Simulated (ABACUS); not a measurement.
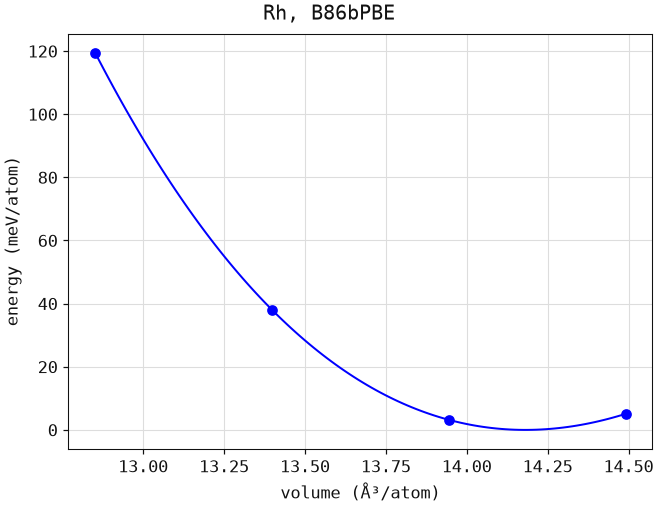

Plotted: energy against volume for Rh, space group Fm-3m (No. 225).

Structure:
```cif
data_structure
_symmetry_space_group_name_H-M 'P 1'
_symmetry_Int_Tables_number 1
_cell_length_a 2.6840
_cell_length_b 2.6840
_cell_length_c 2.6840
_cell_angle_alpha 60.000
_cell_angle_beta 60.000
_cell_angle_gamma 60.000
_cell_volume 13.67
loop_
_atom_site_label
_atom_site_type_symbol
_atom_site_fract_x
_atom_site_fract_y
_atom_site_fract_z
_atom_site_occupancy
Rh1 Rh 0.00000 0.00000 0.00000 1
```

How it was computed, with ABACUS 3.10.1: DFT in plane waves or numerical atomic orbitals with pseudopotentials, no spin polarisation; energies at scaled volumes of the given cell, shape and fractions fixed, counted from the fit's minimum, third-order Birch-Murnaghan fit. Level: B86bPBE.

```
         setting                              value
          k mesh                           10×10×10
     occupations                        Fermi–Dirac
  smearing width                            0.05 eV
      potentials  PseudoDojo NC SR 0.5 PBE standard
     wave cutoff                            1211 eV
  density cutoff                            4844 eV
program settings                           basis pw
```

From this curve and the settings, what does the calculation give for the pressure at the same points?

The pressure falls from 31.75 GPa at volume 12.85 Å³/atom to −5.23 GPa at 14.49 Å³/atom, and changes sign near 14.19 Å³/atom.

| volume (Å³/atom) | pressure (GPa) |
| --- | --- |
| 12.85 | 31.75 |
| 13.40 | 16.40 |
| 13.94 | 4.30 |
| 14.49 | −5.23 |

Run times: 4 of the runs behind this (B86bPBE equation of state) needed 2.9 to 5.2 s of wall time each, on 4 MPI ranks of Intel Xeon Platinum 8375C (Ice Lake). The hosts were shared, so the times are rough.
